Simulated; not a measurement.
**AsSe (quartet): PBE, BLYP, r2SCAN, B97M-V, PBE0, B3LYP over vertical spin and charge gaps, def2-QZVPP**

Aim: run AsSe (quartet) with these functionals over vertical spin and charge gaps, and hold them against the top wave-function level at the same points.

Computed with an electronic-structure code, Gaussian basis. Level: def2-QZVPP, all electrons in the functionals.

To be run: PBE, BLYP, r2SCAN, B97M-V, PBE0, B3LYP, at charge 0, quartet; charge 0, doublet; charge 0, sextet; charge 1, triplet; charge 1, quintet.

10 further runs of the same task are left out: 10 set aside as unsound or not needed.

## Step 1: What is computed

The geometry is a PBE0/def2-TZVP stationary point (not a proven minimum). No spin-orbit coupling is included. The filled d shell of As, Se may be among the frozen orbitals whatever the setting's name suggests; the logs give the count.

2 atoms, charge 0, spin multiplicity 4.

Atoms are counted from 1 here; the program's logs count them from 0.

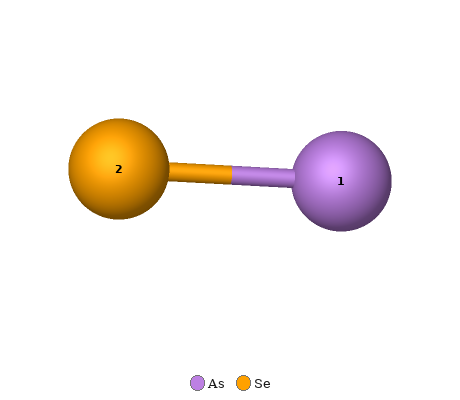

The structure; arsenic purple, selenium orange; atoms are numbered from 1 in the order of the file.

No dispersion term is added; B97M-V holds VV10 nonlocal correlation. B3LYP takes the VWN-RPA correlation.

The geometry shown and the zero of energy belong to the point charge 0, quartet. The yardstick, RCCSD(T), and other wave-function levels (R restricted, U unrestricted, valence and pair active spaces) come from earlier runs.

## Step 2: PBE, charge 0, quartet

in.yaml

```yaml
crystal:
  periodic: [false, false, false]
  atoms:
    - {symbol: As, position_ang: [0.000000, 0.000000, 0.000000]}
    - {symbol: Se, position_ang: [0.000000, 0.000000, 2.392300]}
basis:
  gaussian: {orbitals: "def2-QZVPP.json"}
magnetization: {spin_polarized: true, initial_magnetization: 3}
hamiltonian: {xc: {name: PBE}}
output: {orbitals: {seedname: orbitals}}
```

Launch:

```bash
> dft run in.yaml --threads 1 --pin off --events-out ev --progress --plain --max-ram 2393MiB
```

The log of the run, shortened:

```text
Functional definition: PBE
  name "PBE"
  cite "Perdew, Burke & Ernzerhof, Phys. Rev. Lett. 77, 3865 (1996) doi:10.1103/PhysRevLett.77.3865"
  parent pbe
[...]
983 factors; their error is unknown
[...]
mean field -126173.24345907 eV, -4636.7811738247 hartree, gradient 2.5e-5 eV, S^2 3.755759; 5 other end points of the search recorded, 0 dependent functions left out
reference -126173.24348902 eV, -4636.7811749253 hartree; 35, 32 occupied and 143, 146 virtual orbitals, 983 factors
Total energy: -126173.24348902 eV, -4636.7811749253 hartree
```

Wall time 15 s (1 thread of Arm Neoverse V2, shared host); peak memory 0.36 GiB.

From the report: ⟨S²⟩ of the determinant 3.756 (pure quartet: 3.75).

## Step 3: PBE, charge 0, doublet

in.yaml: that of step 2 with these lines changed.

```diff
@@ -7,3 +7,3 @@
   gaussian: {orbitals: "def2-QZVPP.json"}
-magnetization: {spin_polarized: true, initial_magnetization: 3}
+magnetization: {spin_polarized: true, initial_magnetization: 1}
 hamiltonian: {xc: {name: PBE}}
```

Same command.

The log of the run, shortened:

```text
Functional definition: PBE
  name "PBE"
  cite "Perdew, Burke & Ernzerhof, Phys. Rev. Lett. 77, 3865 (1996) doi:10.1103/PhysRevLett.77.3865"
  parent pbe
[...]
983 factors; their error is unknown
[...]
mean field -126174.53937499 eV, -4636.8287978566 hartree, gradient 3.0e-5 eV, S^2 0.766270; 11 other end points of the search recorded, 0 dependent functions left out
reference -126174.53940320 eV, -4636.8287988932 hartree; 34, 33 occupied and 144, 145 virtual orbitals, 983 factors
Total energy: -126174.53940320 eV, -4636.8287988932 hartree
```

It took 26 s on 1 thread of Arm Neoverse V2, shared host; peak memory 0.4 GiB.

From the report: ⟨S²⟩ of the determinant 0.766 (pure doublet: 0.75).

From charge 0, quartet: -29.9 kcal/mol.

## Step 4: PBE, charge 0, sextet

in.yaml: that of step 3 with these lines changed.

```diff
@@ -7,3 +7,3 @@
   gaussian: {orbitals: "def2-QZVPP.json"}
-magnetization: {spin_polarized: true, initial_magnetization: 1}
+magnetization: {spin_polarized: true, initial_magnetization: 5}
 hamiltonian: {xc: {name: PBE}}
```

Same command.

The log of the run, shortened:

```text
Functional definition: PBE
  name "PBE"
  cite "Perdew, Burke & Ernzerhof, Phys. Rev. Lett. 77, 3865 (1996) doi:10.1103/PhysRevLett.77.3865"
  parent pbe
[...]
983 factors; their error is unknown
[...]
mean field -126169.03974884 eV, -4636.6266903230 hartree, gradient 2.3e-6 eV, S^2 8.752588; 5 other end points of the search recorded, 0 dependent functions left out
reference -126169.03978064 eV, -4636.6266914917 hartree; 36, 31 occupied and 142, 147 virtual orbitals, 983 factors
Total energy: -126169.03978064 eV, -4636.6266914917 hartree
```

It took 16 s on 1 thread of Arm Neoverse V2, shared host; peak memory 0.36 GiB.

From the report: ⟨S²⟩ of the determinant 8.753 (pure sextet: 8.75).

From charge 0, quartet: +96.9 kcal/mol.

## Step 5: PBE, charge 1, triplet

in.yaml: that of step 4 with these lines changed.

```diff
@@ -7,3 +7,4 @@
   gaussian: {orbitals: "def2-QZVPP.json"}
-magnetization: {spin_polarized: true, initial_magnetization: 5}
+total_charge: 1
+magnetization: {spin_polarized: true, initial_magnetization: 2}
 hamiltonian: {xc: {name: PBE}}
```

Same command.

The log of the run, shortened:

```text
Functional definition: PBE
  name "PBE"
  cite "Perdew, Burke & Ernzerhof, Phys. Rev. Lett. 77, 3865 (1996) doi:10.1103/PhysRevLett.77.3865"
  parent pbe
[...]
983 factors; their error is unknown
[...]
mean field -126165.06201347 eV, -4636.4805112445 hartree, gradient 6.1e-6 eV, S^2 2.005295; 12 other end points of the search recorded, 0 dependent functions left out
reference -126165.06204774 eV, -4636.4805125039 hartree; 34, 32 occupied and 144, 146 virtual orbitals, 983 factors
Total energy: -126165.06204774 eV, -4636.4805125039 hartree
```

Wall time 30 s (1 thread of Arm Neoverse V2, shared host); peak memory 0.39 GiB.

From the report: ⟨S²⟩ of the determinant 2.005 (pure triplet: 2.00).

From charge 0, quartet: +188.7 kcal/mol.

## Step 6: PBE, charge 1, quintet

in.yaml: that of step 5 with these lines changed.

```diff
@@ -8,3 +8,3 @@
 total_charge: 1
-magnetization: {spin_polarized: true, initial_magnetization: 2}
+magnetization: {spin_polarized: true, initial_magnetization: 4}
 hamiltonian: {xc: {name: PBE}}
```

Launched as before.

The log of the run, shortened:

```text
Functional definition: PBE
  name "PBE"
  cite "Perdew, Burke & Ernzerhof, Phys. Rev. Lett. 77, 3865 (1996) doi:10.1103/PhysRevLett.77.3865"
  parent pbe
[...]
983 factors; their error is unknown
[...]
mean field -126163.55689051 eV, -4636.4251989960 hartree, gradient 5.0e-5 eV, S^2 6.006395; 4 other end points of the search recorded, 0 dependent functions left out
reference -126163.55692854 eV, -4636.4252003934 hartree; 35, 31 occupied and 143, 147 virtual orbitals, 983 factors
Total energy: -126163.55692854 eV, -4636.4252003934 hartree
```

It took 11 s on 1 thread of Arm Neoverse V2, shared host; peak memory 0.36 GiB.

From the report: ⟨S²⟩ of the determinant 6.006 (pure quintet: 6.00).

From charge 0, quartet: +223.4 kcal/mol.

## Step 7: BLYP, charge 0, quartet

in.yaml

```yaml
crystal:
  periodic: [false, false, false]
  atoms:
    - {symbol: As, position_ang: [0.000000, 0.000000, 0.000000]}
    - {symbol: Se, position_ang: [0.000000, 0.000000, 2.392300]}
basis:
  gaussian: {orbitals: "def2-QZVPP.json"}
magnetization: {spin_polarized: true, initial_magnetization: 3}
hamiltonian: {xc: {name: BLYP}}
```

Same command.

The log of the run, shortened:

```text
Functional definition: BLYP
  name "BLYP"
  cite "Becke, Phys. Rev. A 38, 3098 (1988) doi:10.1103/PhysRevA.38.3098"
  cite "Lee, Yang & Parr, Phys. Rev. B 37, 785 (1988) doi:10.1103/PhysRevB.37.785"
[...]
983 factors; their error is unknown
[...]
mean field -126194.71070839 eV, -4637.5700806861 hartree, gradient 2.9e-5 eV, S^2 3.754209; 5 other end points of the search recorded, 0 dependent functions left out
reference -126194.71095144 eV, -4637.5700896182 hartree; 35, 32 occupied and 143, 146 virtual orbitals, 983 factors
Total energy: -126194.71095144 eV, -4637.5700896182 hartree
```

It took 16 s on 1 thread of Arm Neoverse V2, shared host; peak memory 0.38 GiB.

From the report: ⟨S²⟩ of the determinant 3.754 (pure quartet: 3.75).

## Step 8: BLYP, charge 0, doublet

in.yaml: that of step 7 with these lines changed.

```diff
@@ -7,3 +7,3 @@
   gaussian: {orbitals: "def2-QZVPP.json"}
-magnetization: {spin_polarized: true, initial_magnetization: 3}
+magnetization: {spin_polarized: true, initial_magnetization: 1}
 hamiltonian: {xc: {name: BLYP}}
```

Same command.

The log of the run, shortened:

```text
Functional definition: BLYP
  name "BLYP"
  cite "Becke, Phys. Rev. A 38, 3098 (1988) doi:10.1103/PhysRevA.38.3098"
  cite "Lee, Yang & Parr, Phys. Rev. B 37, 785 (1988) doi:10.1103/PhysRevB.37.785"
[...]
983 factors; their error is unknown
[...]
mean field -126196.14261277 eV, -4637.6227022016 hartree, gradient 7.1e-6 eV, S^2 0.755945; 12 other end points of the search recorded, 0 dependent functions left out
reference -126196.14285357 eV, -4637.6227110508 hartree; 34, 33 occupied and 144, 145 virtual orbitals, 983 factors
Total energy: -126196.14285357 eV, -4637.6227110508 hartree
```

It took 31 s on 1 thread of Arm Neoverse V2, shared host; peak memory 0.39 GiB.

From the report: ⟨S²⟩ of the determinant 0.756 (pure doublet: 0.75).

From charge 0, quartet: -33.0 kcal/mol.

## Step 9: BLYP, charge 0, sextet

in.yaml: that of step 8 with these lines changed.

```diff
@@ -7,3 +7,3 @@
   gaussian: {orbitals: "def2-QZVPP.json"}
-magnetization: {spin_polarized: true, initial_magnetization: 1}
+magnetization: {spin_polarized: true, initial_magnetization: 5}
 hamiltonian: {xc: {name: BLYP}}
```

Launched as before.

The log of the run, shortened:

```text
Functional definition: BLYP
  name "BLYP"
  cite "Becke, Phys. Rev. A 38, 3098 (1988) doi:10.1103/PhysRevA.38.3098"
  cite "Lee, Yang & Parr, Phys. Rev. B 37, 785 (1988) doi:10.1103/PhysRevB.37.785"
[...]
983 factors; their error is unknown
[...]
mean field -126190.31754612 eV, -4637.4086349505 hartree, gradient 2.1e-6 eV, S^2 8.751697; 5 other end points of the search recorded, 0 dependent functions left out
reference -126190.31778685 eV, -4637.4086437971 hartree; 36, 31 occupied and 142, 147 virtual orbitals, 983 factors
Total energy: -126190.31778685 eV, -4637.4086437971 hartree
```

Run time: 18 s. Hardware: 1 thread of Arm Neoverse V2, shared host; peak memory 0.36 GiB.

From the report: ⟨S²⟩ of the determinant 8.752 (pure sextet: 8.75).

From charge 0, quartet: +101.3 kcal/mol.

## Step 10: BLYP, charge 1, triplet

in.yaml: that of step 9 with these lines changed.

```diff
@@ -7,3 +7,4 @@
   gaussian: {orbitals: "def2-QZVPP.json"}
-magnetization: {spin_polarized: true, initial_magnetization: 5}
+total_charge: 1
+magnetization: {spin_polarized: true, initial_magnetization: 2}
 hamiltonian: {xc: {name: BLYP}}
```

Same command.

The log of the run, shortened:

```text
Functional definition: BLYP
  name "BLYP"
  cite "Becke, Phys. Rev. A 38, 3098 (1988) doi:10.1103/PhysRevA.38.3098"
  cite "Lee, Yang & Parr, Phys. Rev. B 37, 785 (1988) doi:10.1103/PhysRevB.37.785"
[...]
983 factors; their error is unknown
[...]
mean field -126186.75338084 eV, -4637.2776542924 hartree, gradient 1.6e-5 eV, S^2 2.003888; 13 other end points of the search recorded, 0 dependent functions left out
reference -126186.75363676 eV, -4637.2776636971 hartree; 34, 32 occupied and 144, 146 virtual orbitals, 983 factors
Total energy: -126186.75363676 eV, -4637.2776636971 hartree
```

Run time: 43 s. Hardware: 1 thread of Arm Neoverse V2, shared host; peak memory 0.39 GiB.

From the report: ⟨S²⟩ of the determinant 2.004 (pure triplet: 2.00).

From charge 0, quartet: +183.5 kcal/mol.

## Step 11: BLYP, charge 1, quintet

in.yaml: that of step 10 with these lines changed.

```diff
@@ -8,3 +8,3 @@
 total_charge: 1
-magnetization: {spin_polarized: true, initial_magnetization: 2}
+magnetization: {spin_polarized: true, initial_magnetization: 4}
 hamiltonian: {xc: {name: BLYP}}
```

Same command.

The log of the run, shortened:

```text
Functional definition: BLYP
  name "BLYP"
  cite "Becke, Phys. Rev. A 38, 3098 (1988) doi:10.1103/PhysRevA.38.3098"
  cite "Lee, Yang & Parr, Phys. Rev. B 37, 785 (1988) doi:10.1103/PhysRevB.37.785"
[...]
983 factors; their error is unknown
[...]
mean field -126185.06106188 eV, -4637.2154627177 hartree, gradient 3.8e-5 eV, S^2 6.004275; 5 other end points of the search recorded, 0 dependent functions left out
reference -126185.06132407 eV, -4637.2154723529 hartree; 35, 31 occupied and 143, 147 virtual orbitals, 983 factors
Total energy: -126185.06132407 eV, -4637.2154723529 hartree
```

Run time: 13 s. Hardware: 1 thread of Arm Neoverse V2, shared host; peak memory 0.36 GiB.

From the report: ⟨S²⟩ of the determinant 6.004 (pure quintet: 6.00).

From charge 0, quartet: +222.5 kcal/mol.

## Step 12: r2SCAN, charge 0, quartet

in.yaml

```yaml
crystal:
  periodic: [false, false, false]
  atoms:
    - {symbol: As, position_ang: [0.000000, 0.000000, 0.000000]}
    - {symbol: Se, position_ang: [0.000000, 0.000000, 2.392300]}
basis:
  gaussian: {orbitals: "def2-QZVPP.json"}
magnetization: {spin_polarized: true, initial_magnetization: 3}
hamiltonian: {xc: {name: r2SCAN}}
```

Same command.

The log of the run, shortened:

```text
Functional definition: r2SCAN
  name "r2SCAN"
  cite "Furness, Kaplan, Ning, Perdew & Sun, J. Phys. Chem. Lett. 11, 8208 (2020) doi:10.1021/acs.jpclett.0c02405"
  cite "Furness, Kaplan, Ning, Perdew & Sun, J. Phys. Chem. Lett. 11, 9248 (2020) doi:10.1021/acs.jpclett.0c03077"
  parent r2scan
[...]
983 factors; their error is unknown
[...]
mean field -126191.45698937 eV, -4637.4505087177 hartree, gradient 3.1e-5 eV, S^2 3.763566; 5 other end points of the search recorded, 0 dependent functions left out
reference -126191.45700157 eV, -4637.4505091659 hartree; 35, 32 occupied and 143, 146 virtual orbitals, 983 factors
Total energy: -126191.45700157 eV, -4637.4505091659 hartree
```

Run time: 35 s. Hardware: 1 thread of Arm Neoverse V2, shared host; peak memory 0.4 GiB.

From the report: ⟨S²⟩ of the determinant 3.764 (pure quartet: 3.75).

## Step 13: r2SCAN, charge 0, doublet

in.yaml: that of step 12 with these lines changed.

```diff
@@ -7,3 +7,3 @@
   gaussian: {orbitals: "def2-QZVPP.json"}
-magnetization: {spin_polarized: true, initial_magnetization: 3}
+magnetization: {spin_polarized: true, initial_magnetization: 1}
 hamiltonian: {xc: {name: r2SCAN}}
```

The command is unchanged.

The log of the run, shortened:

```text
Functional definition: r2SCAN
  name "r2SCAN"
  cite "Furness, Kaplan, Ning, Perdew & Sun, J. Phys. Chem. Lett. 11, 8208 (2020) doi:10.1021/acs.jpclett.0c02405"
  cite "Furness, Kaplan, Ning, Perdew & Sun, J. Phys. Chem. Lett. 11, 9248 (2020) doi:10.1021/acs.jpclett.0c03077"
  parent r2scan
[...]
983 factors; their error is unknown
[...]
mean field -126192.48156643 eV, -4637.4881612300 hartree, gradient 1.6e-5 eV, S^2 0.933341; 7 other end points of the search recorded, 0 dependent functions left out
reference -126192.48157834 eV, -4637.4881616677 hartree; 34, 33 occupied and 144, 145 virtual orbitals, 983 factors
Total energy: -126192.48157834 eV, -4637.4881616677 hartree
```

It took 71 s on 1 thread of Arm Neoverse V2, shared host; peak memory 0.43 GiB.

From the report: ⟨S²⟩ of the determinant 0.933 (pure doublet: 0.75).

From charge 0, quartet: -23.6 kcal/mol.

## Step 14: r2SCAN, charge 0, sextet

in.yaml: that of step 13 with these lines changed.

```diff
@@ -7,3 +7,3 @@
   gaussian: {orbitals: "def2-QZVPP.json"}
-magnetization: {spin_polarized: true, initial_magnetization: 1}
+magnetization: {spin_polarized: true, initial_magnetization: 5}
 hamiltonian: {xc: {name: r2SCAN}}
```

Same command.

The log of the run, shortened:

```text
Functional definition: r2SCAN
  name "r2SCAN"
  cite "Furness, Kaplan, Ning, Perdew & Sun, J. Phys. Chem. Lett. 11, 8208 (2020) doi:10.1021/acs.jpclett.0c02405"
  cite "Furness, Kaplan, Ning, Perdew & Sun, J. Phys. Chem. Lett. 11, 9248 (2020) doi:10.1021/acs.jpclett.0c03077"
  parent r2scan
[...]
983 factors; their error is unknown
[...]
mean field -126187.28200046 eV, -4637.2970807052 hartree, gradient 1.0e-5 eV, S^2 8.756094; 5 other end points of the search recorded, 0 dependent functions left out
reference -126187.28201257 eV, -4637.2970811500 hartree; 36, 31 occupied and 142, 147 virtual orbitals, 983 factors
Total energy: -126187.28201257 eV, -4637.2970811500 hartree
```

It took 37 s on 1 thread of Arm Neoverse V2, shared host; peak memory 0.4 GiB.

From the report: ⟨S²⟩ of the determinant 8.756 (pure sextet: 8.75).

From charge 0, quartet: +96.3 kcal/mol.

## Step 15: r2SCAN, charge 1, triplet

in.yaml: that of step 14 with these lines changed.

```diff
@@ -7,3 +7,4 @@
   gaussian: {orbitals: "def2-QZVPP.json"}
-magnetization: {spin_polarized: true, initial_magnetization: 5}
+total_charge: 1
+magnetization: {spin_polarized: true, initial_magnetization: 2}
 hamiltonian: {xc: {name: r2SCAN}}
```

Same command.

The log of the run, shortened:

```text
Functional definition: r2SCAN
  name "r2SCAN"
  cite "Furness, Kaplan, Ning, Perdew & Sun, J. Phys. Chem. Lett. 11, 8208 (2020) doi:10.1021/acs.jpclett.0c02405"
  cite "Furness, Kaplan, Ning, Perdew & Sun, J. Phys. Chem. Lett. 11, 9248 (2020) doi:10.1021/acs.jpclett.0c03077"
  parent r2scan
[...]
983 factors; their error is unknown
[...]
mean field -126183.03506727 eV, -4637.1410087892 hartree, gradient 8.9e-6 eV, S^2 2.033983; 9 other end points of the search recorded, 0 dependent functions left out
reference -126183.03508102 eV, -4637.1410092945 hartree; 34, 32 occupied and 144, 146 virtual orbitals, 983 factors
Total energy: -126183.03508102 eV, -4637.1410092945 hartree
```

It took 66 s on 1 thread of Arm Neoverse V2, shared host; peak memory 0.43 GiB.

From the report: ⟨S²⟩ of the determinant 2.034 (pure triplet: 2.00).

From charge 0, quartet: +194.2 kcal/mol.

## Step 16: r2SCAN, charge 1, quintet

in.yaml: that of step 15 with these lines changed.

```diff
@@ -8,3 +8,3 @@
 total_charge: 1
-magnetization: {spin_polarized: true, initial_magnetization: 2}
+magnetization: {spin_polarized: true, initial_magnetization: 4}
 hamiltonian: {xc: {name: r2SCAN}}
```

Launched as before.

The log of the run, shortened:

```text
Functional definition: r2SCAN
  name "r2SCAN"
  cite "Furness, Kaplan, Ning, Perdew & Sun, J. Phys. Chem. Lett. 11, 8208 (2020) doi:10.1021/acs.jpclett.0c02405"
  cite "Furness, Kaplan, Ning, Perdew & Sun, J. Phys. Chem. Lett. 11, 9248 (2020) doi:10.1021/acs.jpclett.0c03077"
  parent r2scan
[...]
983 factors; their error is unknown
[...]
mean field -126181.74337033 eV, -4637.0935398022 hartree, gradient 1.6e-5 eV, S^2 6.016009; 4 other end points of the search recorded, 0 dependent functions left out
reference -126181.74338477 eV, -4637.0935403328 hartree; 35, 31 occupied and 143, 147 virtual orbitals, 983 factors
Total energy: -126181.74338477 eV, -4637.0935403328 hartree
```

Wall time 25 s (1 thread of Arm Neoverse V2, shared host); peak memory 0.4 GiB.

From the report: ⟨S²⟩ of the determinant 6.016 (pure quintet: 6.00).

From charge 0, quartet: +224.0 kcal/mol.

## Step 17: B97M-V, charge 0, quartet

in.yaml

```yaml
crystal:
  periodic: [false, false, false]
  atoms:
    - {symbol: As, position_ang: [0.000000, 0.000000, 0.000000]}
    - {symbol: Se, position_ang: [0.000000, 0.000000, 2.392300]}
basis:
  gaussian: {orbitals: "def2-QZVPP.json"}
magnetization: {spin_polarized: true, initial_magnetization: 3}
hamiltonian: {xc: {name: B97M-V}}
```

Launched as before.

The log of the run, shortened:

```text
Functional definition: B97M-V
  name "B97M-V"
  cite "Mardirossian & Head-Gordon, J. Chem. Phys. 142, 074111 (2015) doi:10.1063/1.4907719"
  cite "Becke, J. Chem. Phys. 107, 8554 (1997) doi:10.1063/1.475007"
  cite "Vydrov & Van Voorhis, J. Chem. Phys. 133, 244103 (2010) doi:10.1063/1.3521275"
  # Of w^i u^j: cxij and so on, Table III.
[...]
  gx(w, u) = cx00 + cx01*u + cx02*u^2 + (cx10 + cx11*u)*w
[...]
  gos(w, u) = cos00 + cos01*u + cos03*u^3 + cos10*w + cos32*w^3*u^2
[...]
      + integral(e_c_pw_mod_opposite_spin*gos(b97_w_opposite, b97_u_opposite)) + vv10(b, c)
983 factors; their error is unknown
[...]
mean field -126168.57242012 eV, -4636.6095163093 hartree, gradient 6.2e-5 eV, S^2 3.761244; 7 other end points of the search recorded, 0 dependent functions left out
reference -126168.57246346 eV, -4636.6095179022 hartree; 35, 32 occupied and 143, 146 virtual orbitals, 983 factors
Total energy: -126168.57246346 eV, -4636.6095179022 hartree
```

It took 49 s on 1 thread of Arm Neoverse V2, shared host; peak memory 0.46 GiB.

From the report: ⟨S²⟩ of the determinant 3.761 (pure quartet: 3.75).

## Step 18: B97M-V, charge 0, doublet

in.yaml: that of step 17 with these lines changed.

```diff
@@ -7,3 +7,3 @@
   gaussian: {orbitals: "def2-QZVPP.json"}
-magnetization: {spin_polarized: true, initial_magnetization: 3}
+magnetization: {spin_polarized: true, initial_magnetization: 1}
 hamiltonian: {xc: {name: B97M-V}}
```

Launched as before.

The log of the run, shortened:

```text
Functional definition: B97M-V
  name "B97M-V"
  cite "Mardirossian & Head-Gordon, J. Chem. Phys. 142, 074111 (2015) doi:10.1063/1.4907719"
  cite "Becke, J. Chem. Phys. 107, 8554 (1997) doi:10.1063/1.475007"
  cite "Vydrov & Van Voorhis, J. Chem. Phys. 133, 244103 (2010) doi:10.1063/1.3521275"
  # Of w^i u^j: cxij and so on, Table III.
[...]
  gx(w, u) = cx00 + cx01*u + cx02*u^2 + (cx10 + cx11*u)*w
[...]
  gos(w, u) = cos00 + cos01*u + cos03*u^3 + cos10*w + cos32*w^3*u^2
[...]
      + integral(e_c_pw_mod_opposite_spin*gos(b97_w_opposite, b97_u_opposite)) + vv10(b, c)
983 factors; their error is unknown
[...]
mean field -126169.61605335 eV, -4636.6478691234 hartree, gradient 1.6e-5 eV, S^2 0.918869; 8 other end points of the search recorded, 0 dependent functions left out
reference -126169.61609477 eV, -4636.6478706454 hartree; 34, 33 occupied and 144, 145 virtual orbitals, 983 factors
Total energy: -126169.61609477 eV, -4636.6478706454 hartree
```

It took 61 s on 1 thread of Arm Neoverse V2, shared host; peak memory 0.46 GiB.

From the report: ⟨S²⟩ of the determinant 0.919 (pure doublet: 0.75).

From charge 0, quartet: -24.1 kcal/mol.

(Part 1 of 2 ends here.)
